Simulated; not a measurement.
# Sc_La in La₂O₃: formation energy and charge states

Sc on a La site (Sc_La) in La₂O₃ (P3̄m1), in a supercell of 90 atoms, by PBEsol. Formation energies are given with chemical potentials of the pure elements. For La that is the La-rich limit. Other conditions shift all charge states alike, by an amount that depends on the compounds of Sc too. Each straight piece belongs to one charge state, whose charge is the slope; dots mark the transition levels.

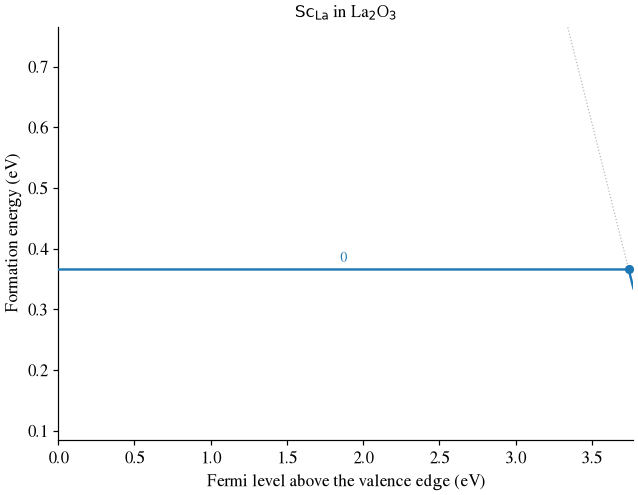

From the valence edge to the conduction edge the lowest charge state goes 0 → −1. The transition level is ε(0/−1) = 3.74 eV above the valence edge. ε(0/−1) lies so close to a band edge that a cell of 90 atoms can't tell it from a shallow level.

Charge states from 0 to −1 were run. The corrections for finite cell size reach 0.19 eV. The gap of 3.77 eV is that of PBEsol, which is as a rule too small; with a hybrid functional levels can move by an eV or more too. Sc is taken from the pure element. If one of its compounds is more stable under these conditions, the defect costs more, by the same amount in every charge state.

Unless a measurement is named, the values are calculated.

Wall times in the study that this comes from, which may hold more runs than are used here, all on 4 threads of Arm Neoverse V2, shared host:

| run | level | formula | atoms | charge | k-mesh | cutoff | runs | wall time |
| --- | --- | --- | --- | --- | --- | --- | --- | --- |
| relaxation of atoms | PBEsol, spin-polarised | La35ScO54 | 90 | -1 | 1×1×1 | 420 eV | 1 | 17 min |
| relaxation of atoms | PBEsol | La35ScO54 | 90 | 0 | 1×1×1 | 420 eV | 1 | 4.5 min |
| relaxation of atoms | PBEsol | La2O3 | 90 | 0 | 1×1×1 | 420 eV | 1 | 44 s |
| SCF and bands | PBEsol | La2O3 | 5 | 0 | 8×8×5 | 420 eV | 2 | 3.9 s each |
| SCF and fields at the nuclei, from a saved state | PBEsol, spin-polarised | La35ScO54 | 90 | -1 | 2×2×2 | 420 eV | 1 | 11 min |
| SCF, from a saved state | PBEsol | La35ScO54 | 90 | 0 | 2×2×2 | 420 eV | 2 | 4.2 to 5.4 min each |
| SCF | PBEsol | La2O3 | 90 | 0 | 2×2×2 | 420 eV | 1 | 1.7 min |
| place-levels (post-processing) | PBEsol | La35ScO54 | 90 | 0 | – | – | 1 | 0.24 s |

Each time is that of one step. Some steps read the files of earlier runs, which need not all be listed here.
